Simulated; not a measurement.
## Ta_Si (−1) in a 126-atom cell of Si3N4 (P6_3/m)

Wanted: the geometry of Ta_Si at charge −1 in Si3N4 (P6_3/m), and the states that it brings. We take a cell of 126 host atoms with 1 Si taken out and 1 Ta put in.

Calculated with an electronic-structure code; plane-wave PAW DFT, PBEsol; relaxation and single points of a defect supercell at fixed charge in a uniform background.

## Step 1: Set-up

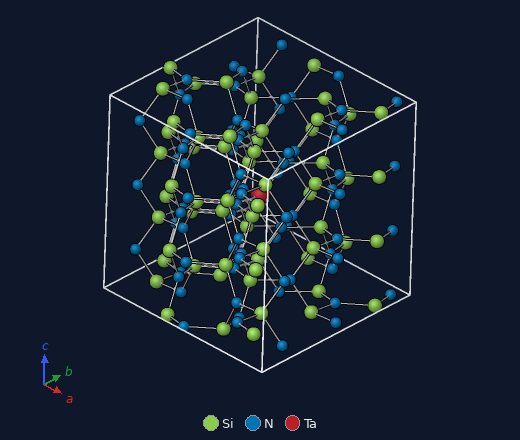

The cell as given, slightly off an axis (silicon green, nitrogen blue, tantalum red). Some periodic images of atoms are drawn too.

The cell holds 126 atoms: 53 Si, 72 N and 1 Ta. Cell: a = 13.206 Å, b = 13.206 Å, c = 8.731 Å, α = 90.0°, β = 90.0°, γ = 120.0°. It derives from Si3N4 (space group P6_3/m). Nearest the centre at fractional (0.353, 0.473, 0.583): Ta44 at 0.00 Å, N62 at 1.73 Å, N113 at 1.74 Å, N71 at 1.74 Å, N67 at 1.74 Å, Si86 at 2.91 Å, Si2 at 2.91 Å, Si56 at 3.00 Å. The cell carries charge −1.

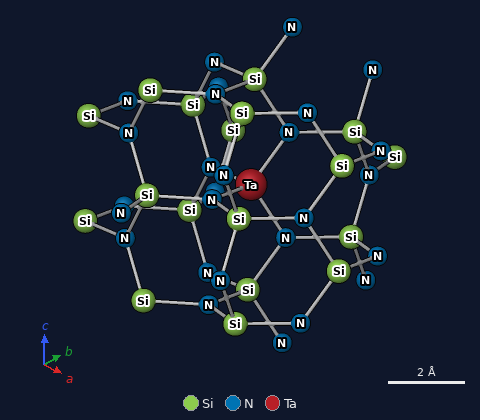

The atoms within 5 Å of the centre.

Known beforehand: the electronic dielectric constant, (4.29, 4.29, 4.37), and the static one, (8.29, 8.29, 8.25), from a response run on this crystal (DFPT, PBEsol) at that run's own cell.

The cell's shortest repeat is 8.7 Å.

## Step 2: Relaxation, PBEsol

Each atom starts 0.05 Å or so off its site in a random direction: a symmetric start keeps its symmetry, and would miss off-centre moves and Jahn–Teller distortions. Forces are taken at one point at (¼, ¼, ¼). The cell holds 1 electron more than the neutral one, with a uniform background that keeps it neutral on the whole.

The input, qm1.relax/input.yaml:

```yaml
crystal:
  lattice:
    - [11.43668588, 6.60297367, 0.0]
    - [-11.43668588, 6.60297367, 0.0]
    - [0.0, 0.0, 2.91025578]
  atoms:
    - { symbol: Si, position: [0.01950046, 0.80655545, 0.75] }
    - { symbol: Si, position: [0.3528338, 0.47322211, 0.75] }
    - { symbol: Si, position: [0.68616713, 0.13988878, 0.75] }
    - { symbol: Si, position: [0.21294502, 0.01950046, 0.25] }
    - { symbol: Si, position: [0.54627835, 0.68616713, 0.25] }
    - { symbol: Si, position: [0.87961168, 0.3528338, 0.25] }
    - { symbol: Si, position: [0.13988878, 0.45372165, 0.25] }
    - { symbol: Si, position: [0.47322211, 0.12038832, 0.25] }
    - { symbol: Si, position: [0.80655545, 0.78705498, 0.25] }
    - { symbol: Si, position: [0.19344455, 0.21294502, 0.75] }
    - { symbol: Si, position: [0.52677789, 0.87961168, 0.75] }
    - { symbol: Si, position: [0.86011122, 0.54627835, 0.75] }
    - { symbol: Si, position: [0.12038832, 0.6471662, 0.75] }
    - { symbol: Si, position: [0.45372165, 0.31383287, 0.75] }
    - { symbol: Si, position: [0.78705498, 0.98049954, 0.75] }
    - { symbol: Si, position: [0.31383287, 0.86011122, 0.25] }
    - { symbol: Si, position: [0.6471662, 0.52677789, 0.25] }
    - { symbol: Si, position: [0.98049954, 0.19344455, 0.25] }
    - { symbol: "N", position: [0.0, 0.66666667, 0.75] }
    - { symbol: "N", position: [0.33333333, 0.33333333, 0.75] }
    - { symbol: "N", position: [0.66666667, 0.0, 0.75] }
    - { symbol: "N", position: [0.0, 0.33333333, 0.25] }
    - { symbol: "N", position: [0.33333333, 0.0, 0.25] }
    - { symbol: "N", position: [0.66666667, 0.66666667, 0.25] }
    - { symbol: "N", position: [0.21345843, 0.45653274, 0.75] }
    - { symbol: "N", position: [0.54679176, 0.12319941, 0.75] }
    - { symbol: "N", position: [0.8801251, 0.78986608, 0.75] }
    - { symbol: "N", position: [0.09025902, 0.8801251, 0.25] }
    - { symbol: "N", position: [0.42359235, 0.54679176, 0.25] }
    - { symbol: "N", position: [0.75692569, 0.21345843, 0.25] }
    - { symbol: "N", position: [0.12319941, 0.57640765, 0.25] }
    - { symbol: "N", position: [0.45653274, 0.24307431, 0.25] }
    - { symbol: "N", position: [0.78986608, 0.90974098, 0.25] }
    - { symbol: "N", position: [0.21013392, 0.09025902, 0.75] }
    - { symbol: "N", position: [0.54346726, 0.75692569, 0.75] }
    - { symbol: "N", position: [0.87680059, 0.42359235, 0.75] }
    - { symbol: "N", position: [0.1198749, 0.21013392, 0.25] }
    - { symbol: "N", position: [0.45320824, 0.87680059, 0.25] }
    - { symbol: "N", position: [0.78654157, 0.54346726, 0.25] }
    - { symbol: "N", position: [0.24307431, 0.78654157, 0.75] }
    - { symbol: "N", position: [0.57640765, 0.45320824, 0.75] }
    - { symbol: "N", position: [0.90974098, 0.1198749, 0.75] }
  supercell: [1, 1, 3]
  defects: [{ substitution: { at: 43, symbol: Ta } }]
total_charge: -1
basis:
  ecutwfc: 420
  xc_grid: 2
hamiltonian:
  xc: pbesol
  pseudopotentials: { kind: paw, paw: { folder: soft_1 }, xc_functional: pbe }
kpoints:
  mp_grid: { grid: [1, 1, 1], shift: [0.25, 0.25, 0.25] }
scf:
  occupations: { method: fixed }
  max_iter: 60
output:
  forces: true
  charged_corrections: { epsilon: [4.29, 4.29, 4.37], static_epsilon: [8.29, 8.29, 8.25] }
relax:
  f_tol: 0.02
  max_steps: 80
  random_displacement: { amplitude: 0.05, seed: 4676 }
checkpoint:
  write: "../qm1.relax.run"
  compress: false
  write_wavefunctions: true
  write_every: 100000
```

On the command line:

```bash
$ dft run input.yaml --threads 4 --pin off --max-ram 15073MiB --backend cpu --events-out ev --progress --plain --runs-dir out
```

Numbers of over 12 decimals in the logs are rounded to 6 here.

What it wrote:

```text
[... repeated set-up lines and file paths are left out, and long positions are rounded to six places ...]
Engine: dft, aarch64-unknown-linux-gnu
Pseudopotentials: kind: paw
Pseudopotential: Si, paw, valence charge 4, recommended cutoff 420 eV (normal), soft_1/Si.paw
Pseudopotential: N, paw, valence charge 5, recommended cutoff 420 eV (normal), soft_1/N.paw
Pseudopotential: Ta, paw, valence charge 13, recommended cutoff 420 eV (normal), soft_1/Ta.paw
Functional definition: PBEsol
  exchange = pbesol_x
  correlation = pbesol_c
Crystal: 126 atoms, lattice volume = 1318.628 Å³
Basis set: ecut = 420 eV, 25805 PW (Γ), exchange–correlation on 180×180×120 points (8 copies of the dense FFT grid, shifted against one another)
Bands: 419, of which v1, the nominal top of the filled ones, is band 293 counted from 1 (292 counted from 0)
Symmetry: 1 space group operations
k-points: 1
Non-local potential: Si, projectors of the file, l = 0: 2, l = 1: 2, l = 2: 1
Non-local potential: N, projectors of the file, l = 0: 2, l = 1: 2, l = 2: 1
Non-local potential: Ta, projectors of the file, l = 0: 3, l = 1: 2, l = 2: 2, l = 3: 1
PAW form: soft (Blöchl's): semilocal exchange-correlation on the pseudo side does not see the compensation charge
PAW frozen core: Si, regenerated for the run's functional, and the local potential with it (the file was generated under x = pbe(κ = 0.804, μ = 0.219515), c = pbe(β = 0.066725))
PAW frozen core: N, regenerated for the run's functional, and the local potential with it (the file was generated under x = pbe(κ = 0.804, μ = 0.219515), c = pbe(β = 0.066725))
PAW frozen core: Ta, regenerated for the run's functional, and the local potential with it (the file was generated under x = pbe(κ = 0.804, μ = 0.219515), c = pbe(β = 0.066725))
PAW one-centre angular grid: Si, 110 points (default); XC on 64 Gauss nodes
PAW one-centre angular grid: N, 110 points (default); XC on 64 Gauss nodes
PAW one-centre angular grid: Ta, 590 points (default); XC on 64 Gauss nodes
Initial density: superposition of atomic densities (chi_scale 0.1, normalization cell, long waves kept (reshape's long-wave potential 0.38 eV rms))
Initial wavefunctions: pseudopotential atomic-orbital guess
Functional: x = pbesol(κ = 0.804, μ = 0.123457), c = pbesol(β = 0.046)
SCF iter   1: F=—  HF=-70227.424217 eV  |F-HF|=—  |Δ(HF+E_count)|=         —  Δρ=1.47e-1  dr2=3.24e2  ethr=3.10e-3  ⟨swp⟩=6.0  Hψ=1656  notcnv=0  defer=124
preconditioner: auto → Resta (q_TF=auto, 2.383 Å⁻¹)  ε∞=3.6  [insulator: Δε(μ)=0.661 eV  Ē_g=15.228 eV  n_scr=282 (ndim 8)  ℏωp=24.6 eV  f_vac=0.010  ε∞_Penn≈3.6]
SCF iter   2: F=—  HF=-70130.514890 eV  |F-HF|=—  |Δ(HF+E_count)|=    9.69e1  Δρ=4.83e-2  dr2=1.96e1  ethr=3.10e-3  ⟨swp⟩=5.0  Hψ=951  notcnv=0  defer=122
SCF iter   3: F=—  HF=-70126.772372 eV  |F-HF|=—  |Δ(HF+E_count)|=    3.74e0  Δρ=2.35e-2  dr2=4.34e0  ethr=3.10e-3  ⟨swp⟩=3.0  Hψ=436  notcnv=0  defer=124
SCF iter   4: F=—  HF=-70126.762731 eV  |F-HF|=—  |Δ(HF+E_count)|=   9.64e-3  Δρ=9.58e-3  dr2=4.27e0  ethr=7.41e-4  ⟨swp⟩=4.0  Hψ=729  notcnv=0  defer=124
SCF iter   5: F=—  HF=-70126.124669 eV  |F-HF|=—  |Δ(HF+E_count)|=   6.38e-1  Δρ=2.08e-3  dr2=1.57e-1  ethr=7.29e-4  ⟨swp⟩=4.0  Hψ=445  notcnv=0  defer=122
SCF iter   6: F=—  HF=-70126.134433 eV  |F-HF|=—  |Δ(HF+E_count)|=   9.76e-3  Δρ=1.11e-3  dr2=2.29e-2  ethr=2.67e-5  ⟨swp⟩=4.0  Hψ=496  notcnv=0  defer=124
SCF iter   7: F=—  HF=-70126.151253 eV  |F-HF|=—  |Δ(HF+E_count)|=   1.68e-2  Δρ=5.19e-4  dr2=5.94e-3  ethr=3.92e-6  ⟨swp⟩=3.0  Hψ=528  notcnv=0  defer=124
SCF iter   8: F=—  HF=-70126.151785 eV  |F-HF|=—  |Δ(HF+E_count)|=   5.31e-4  Δρ=1.86e-4  dr2=8.61e-4  ethr=1.01e-6  ⟨swp⟩=2.0  Hψ=641  notcnv=0  defer=124
SCF iter   9: F=—  HF=-70126.152337 eV  |F-HF|=—  |Δ(HF+E_count)|=   5.53e-4  Δρ=6.92e-5  dr2=1.38e-4  ethr=1.47e-7  ⟨swp⟩=3.0  Hψ=525  notcnv=0  defer=124
SCF iter  10: F=—  HF=-70126.152465 eV  |F-HF|=—  |Δ(HF+E_count)|=   1.28e-4  Δρ=4.44e-5  dr2=5.17e-5  ethr=2.36e-8  ⟨swp⟩=3.0  Hψ=536  notcnv=0  defer=124
SCF iter  11: F=-70126.152471 eV  HF=-70126.152471 eV  |F-HF|=3.23e-7  |Δ(HF+E_count)|=   5.84e-6  Δρ=1.39e-5  dr2=5.06e-6  ethr=1.71e-9  ⟨swp⟩=4.0  Hψ=1501  notcnv=0
SCF 1 converged in 11 iterations: F = -70126.152471 eV  dr2 = 5.06e-6
  greatest PAW one-centre occupation: 0.999 electrons in one spin orbital (limit 2), on the Ta atom at site 43 (counted from 0), in its partial waves of l = 0
relax step   1: F+E_penalty+E_count = -70126.15247086 eV  Δ(F+E_penalty+E_count) = +0.000e0 eV  max|allowed force component| = 8.767e0 eV/Å  Δτ_max = 0.0000 Å  (11 SCF iters, dr2 threshold 1.00e-5 eV, accepted)
[... the SCF cycles and remarks between the steps are left out from here to the last step ...]
relax step   2: F+E_penalty+E_count = -70132.64606849 eV  Δ(F+E_penalty+E_count) = -6.494e0 eV  max|allowed force component| = 3.444e0 eV/Å  Δτ_max = 0.1614 Å  (7 SCF iters, dr2 threshold 1.00e-4 eV, accepted)
relax step   3: F+E_penalty+E_count = -70135.10178876 eV  Δ(F+E_penalty+E_count) = -2.456e0 eV  max|allowed force component| = 1.546e0 eV/Å  Δτ_max = 0.2000 Å  (11 SCF iters, dr2 threshold 1.00e-4 eV, accepted)
relax step   4: F+E_penalty+E_count = -70135.44552559 eV  Δ(F+E_penalty+E_count) = -3.437e-1 eV  max|allowed force component| = 2.396e0 eV/Å  Δτ_max = 0.2000 Å  (6 SCF iters, dr2 threshold 1.00e-4 eV, accepted)
relax step   5: F+E_penalty+E_count = -70135.68882129 eV  Δ(F+E_penalty+E_count) = -2.433e-1 eV  max|allowed force component| = 6.907e-1 eV/Å  Δτ_max = 0.0948 Å  (5 SCF iters, dr2 threshold 1.00e-4 eV, accepted)
relax step   6: F+E_penalty+E_count = -70135.69776593 eV  Δ(F+E_penalty+E_count) = -8.945e-3 eV  max|allowed force component| = 8.528e-1 eV/Å  Δτ_max = 0.2000 Å  (6 SCF iters, dr2 threshold 3.96e-5 eV, accepted)
relax step   7: F+E_penalty+E_count = -70135.81019779 eV  Δ(F+E_penalty+E_count) = -1.124e-1 eV  max|allowed force component| = 2.718e-1 eV/Å  Δτ_max = 0.2000 Å  (6 SCF iters, dr2 threshold 6.04e-5 eV, accepted)
relax step   8: F+E_penalty+E_count = -70135.81003586 eV  Δ(F+E_penalty+E_count) = +1.619e-4 eV  max|allowed force component| = 1.843e-1 eV/Å  Δτ_max = 0.0582 Å  (6 SCF iters, dr2 threshold 7.50e-6 eV, rejected (line search))
relax step   9: F+E_penalty+E_count = -70135.81019945 eV  Δ(F+E_penalty+E_count) = -1.661e-6 eV  max|allowed force component| = 2.719e-1 eV/Å  Δτ_max = 0.0000 Å  (8 SCF iters, accepted)
relax step  10: F+E_penalty+E_count = -70135.80991963 eV  Δ(F+E_penalty+E_count) = +2.798e-4 eV  max|allowed force component| = 1.846e-1 eV/Å  Δτ_max = 0.0581 Å  (6 SCF iters, dr2 threshold 7.51e-6 eV, rejected (line search))
relax step  11: F+E_penalty+E_count = -70135.82339495 eV  Δ(F+E_penalty+E_count) = -1.320e-2 eV  max|allowed force component| = 1.382e-1 eV/Å  Δτ_max = 0.0290 Å  (8 SCF iters, accepted)
relax step  12: F+E_penalty+E_count = -70135.82495811 eV  Δ(F+E_penalty+E_count) = -1.563e-3 eV  max|allowed force component| = 6.487e-2 eV/Å  Δτ_max = 0.0162 Å  (5 SCF iters, dr2 threshold 4.94e-6 eV, accepted)
relax step  13: F+E_penalty+E_count = -70135.82521906 eV  Δ(F+E_penalty+E_count) = -2.609e-4 eV  max|allowed force component| = 7.500e-3 eV/Å  Δτ_max = 0.0033 Å  (4 SCF iters, dr2 threshold 9.27e-7 eV, accepted)
iter 1 solved again at ethr=7.83e-11 eV; its pass at ethr=3.10e-3 eV (dr2=4.59e-7 eV) is discarded
SCF iter   1: F=—  HF=-70135.825475 eV  |F-HF|=—  |Δ(HF+E_count)|=         —  Δρ=6.42e-6  dr2=4.60e-7  ethr=7.83e-11  ⟨swp⟩=1.0  Hψ=935  notcnv=0  defer=121
SCF iter   2: F=—  HF=-70135.825219 eV  |F-HF|=—  |Δ(HF+E_count)|=   2.56e-4  Δρ=3.51e-6  dr2=1.38e-7  ethr=7.83e-11  ⟨swp⟩=2.0  Hψ=589  notcnv=0  defer=121
SCF iter   3: F=-70135.825219 eV  HF=-70135.825219 eV  |F-HF|=1.83e-8  |Δ(HF+E_count)|=   1.74e-8  Δρ=1.48e-6  dr2=3.98e-8  ethr=1.71e-11  ⟨swp⟩=4.0  Hψ=1101  notcnv=0
SCF 14 converged in 3 iterations: F = -70135.825219 eV  dr2 = 3.98e-8
relax step  14: F+E_penalty+E_count = -70135.82521917 eV  Δ(F+E_penalty+E_count) = -1.077e-7 eV  max|allowed force component| = 7.560e-3 eV/Å  Δτ_max = 0.0000 Å  (3 SCF iters, accepted)
NSCF: frozen V_eff on 1 k-points
the band table was solved once a step of the walk had ended and its energy, with any forces and stress, was formed, with the checks that follow a solve (2193 applications of the Hamiltonian). They found nothing against the state; [...]
SCF converged after 3 iterations
Free energy (F): -70135.825219 eV
Harris-Foulkes:  -70135.825219 eV  (|F-HF|=1.83e-8)
Internal energy: -70135.825219 eV  (E = F + TS)
E sigma→0 (E₀):  -70135.825219 eV
Fermi energy:    10.953567 eV
--- Per-component energies (eV) ---
  E_band       = 336.723950
  E_kinetic    = 12335.479415
  E_local      = -19417.224917  (includes V_loc(G=0)·N_el)
  E_nonlocal   = 3650.389888
  E_hartree    = 6904.525169
  E_xc         = -7651.768478
  E_vxc        = -8336.345447  (∫ρ·V_xc dr)
  E_paw        = -43481.837957  (= ΣΔE_a)
  E_vpaw       = -1704.680625  (= ΣTr[D̂ρ^β])
  E_aug_tail   = 0.064734  (compensation charges beyond the density's cutoff)
  E_ewald      = -22479.362617
  E_core_change = 3.909545  (= ΣΔE_core)
  E_smearing   = -0.000000  (= −TS)
  E_closure    = -0.000000  (closes the sum)
  E_deformation_potential = -16.458729  (in the stress; not in F)
  Σ components = -70135.825219   (vs F -70135.825219, Δ=0.00e0)
--- Forces (eV/Å), atoms counted from 1 ---
  atom   1  Si     0.00021517    -0.00141222    -0.00037875
  atom   2  Si    -0.00126447    -0.00524001    -0.00150503
  [... 41 atoms left out ...]
  atom  44  Ta     0.00284885    -0.00336197     0.00202643
  [... 7 atoms left out ...]
  atom  52  Si    -0.00164024     0.00484144    -0.00018187
  [... 3 atoms left out ...]
  atom  56  Si    -0.00426038    -0.00247887     0.00138827
  [... 5 atoms left out ...]
  atom  62  N     -0.00358595    -0.00328191     0.00046757
  [... 4 atoms left out ...]
  atom  67  N      0.00296423     0.00755869     0.00027655
  [... 3 atoms left out ...]
  atom  71  N      0.00166503     0.00206187    -0.00258248
  [... 14 atoms left out ...]
  atom  86  Si     0.00002353    -0.00102832    -0.00137259
  [... 2 atoms left out ...]
  atom  89  Si    -0.00131519    -0.00361382     0.00010449
  [... 23 atoms left out ...]
  atom 113  N      0.00224579    -0.00203876     0.00194812
  [... 13 atoms left out ...]
  max |Σ_I F_I| component: 1.24e-4 eV/Å
--- Charged-cell corrections in eV (Makov–Payne, q = -1.000 e, ε = [8.290, 8.290, 8.250]) ---
  F (periodic)     = -70135.825219  (uncorrected; the corrections below are reported, never added to it)
  E_corr1          = +0.218289  (monopole, q²α_M/2ε̄L, of the cell on which ε is isotropic)
  F Makov-Payne    = -70135.606930  (F + E_corr1; no measured alignment; for a localised charge, not one spread in a band: unchecked)
  no potential alignment in this run, which stands beside a crystal: run the host's input off dft write-host-input, and read the two finished runs by dft place-levels (neither reads a slab, a wire or a sheet, whose cell leaves a vacuum)
--- Band table (eV) ---
  k-point 0: bands = ["-57.8479", "-24.8894", "-24.6890", "-24.2393", [... 411 left out ...] "17.2614", "17.2769", "17.3161", "17.3327"]
--- Relaxed structure (14 steps of the walk, 12 accepted, 0 SCFs on fresh bases) ---
  F+E_penalty+E_count = -70135.82521917 eV   max|allowed force component| = 7.560e-3 eV/Å
  atoms:
    - { symbol: Si, position: [0.018941, 0.805771, 0.249139] }
    - { symbol: Si, position: [0.347193, 0.471045, 0.239996] }
    [... 41 atoms left out ...]
    - { symbol: Ta, position: [0.385696, 0.485639, 0.583251] }
    [... 7 atoms left out ...]
    - { symbol: Si, position: [0.189682, 0.206627, 0.583253] }
    [... 3 atoms left out ...]
    - { symbol: Si, position: [0.454412, 0.307441, 0.583213] }
    [... 5 atoms left out ...]
    - { symbol: N, position: [0.331385, 0.315178, 0.583239] }
    [... 4 atoms left out ...]
    - { symbol: N, position: [0.216175, 0.461309, 0.583245] }
    [... 3 atoms left out ...]
    - { symbol: N, position: [0.425644, 0.556117, 0.383693] }
    [... 14 atoms left out ...]
    - { symbol: Si, position: [0.347188, 0.471042, 0.926512] }
    [... 2 atoms left out ...]
    - { symbol: Si, position: [0.547060, 0.685106, 0.739246] }
    [... 23 atoms left out ...]
    - { symbol: N, position: [0.425703, 0.556113, 0.782832] }
    [... 13 atoms left out ...]
```

The job ended after 6.6 min (4 threads of Arm Neoverse V1, shared host; peak memory 3.2 GiB).

The steps of the relaxation:

```csv
step,energy less that of the first step (eV),largest force component (eV/Å)
1,0.0000,8.7672
2,-6.4936,3.4442
3,-8.9493,1.5458
4,-9.2931,2.3965
5,-9.5364,0.6907
6,-9.5453,0.8528
7,-9.6577,0.2718
8,-9.6576,0.1843
9,-9.6577,0.2719
10,-9.6574,0.1846
11,-9.6709,0.1382
12,-9.6725,0.0649
13,-9.6727,0.0075
14,-9.6727,0.0076
```

Relaxation steps 8, 10 were tried and not accepted.

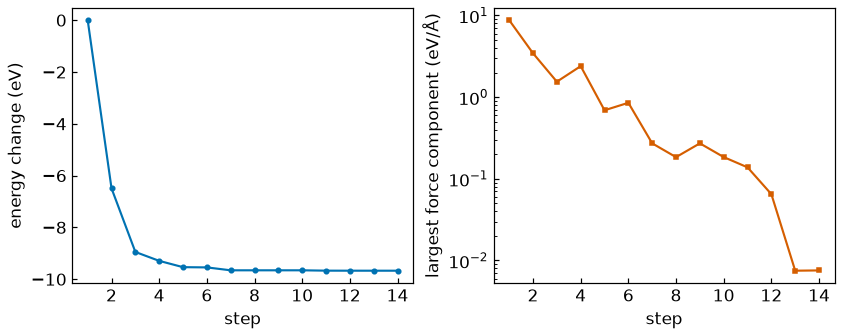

Energy and largest force along the relaxation.

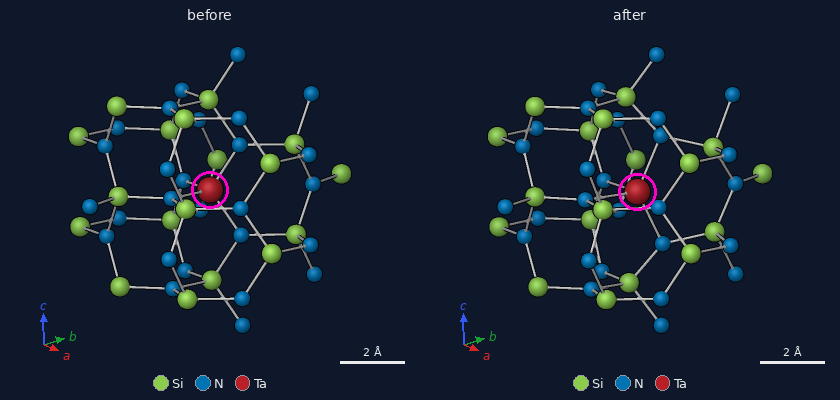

Before and after: the atoms that start within 5 Å of the centre. Ta44, which moves most, is ringed if it is among them.

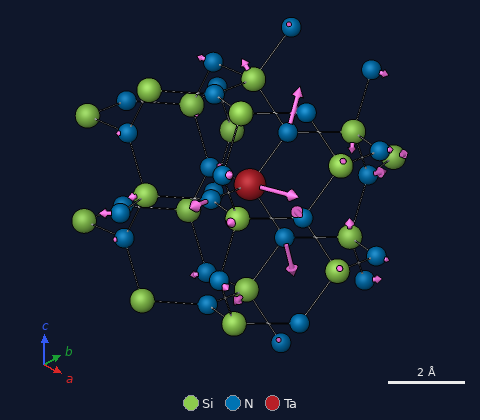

Displacements in the relaxation from the typed sites near the centre, exaggerated, the mean shift taken out; the longest in the cell stands for 0.38 Å.

The atoms that moved most (Å, from the sites as typed, ahead of the random displacement, the mean shift of all atoms taken out):

```csv
atom,dx,dy,dz,length
Ta44,0.237,0.296,0.000,0.379
N113,-0.079,0.072,0.287,0.307
N71,-0.080,0.072,-0.287,0.307
N62,0.188,-0.136,0.000,0.232
N83,-0.178,-0.052,0.000,0.186
N77,-0.080,0.103,0.000,0.130
N76,0.012,-0.109,0.000,0.110
Si86,-0.036,-0.055,0.087,0.109
```

The largest force component ends at 0.0076 eV/Å, within the tolerance of 0.02 eV/Å. The energy fell by 9.67 eV, counted from the randomly displaced start.

Neighbours of Ta44 at the end:

```csv
atom,distance (Å)
N71,1.921
N113,1.921
N62,1.992
N67,2.097
N83,2.572
Si47,2.778
Si89,2.779
Si56,2.915
```

(Part 1 of 2 ends here.)

[Logs are printed without paths, hosts, clocks, repeated set-up lines and the standing remarks that a program may print on its own settings, such as how far it seeks lower states.]

[Hosts, paths, dates, database ids (printed as entryN), source tags and the programs' standing remarks are cut or masked in the printed files.]

[A defect's name tells the site on which it was built; relaxed atoms can leave that site.]

[For some hosts the program warned that the k-mesh of the response run may be too coarse for force constants and the static dielectric constant; such warnings are not shown here.]
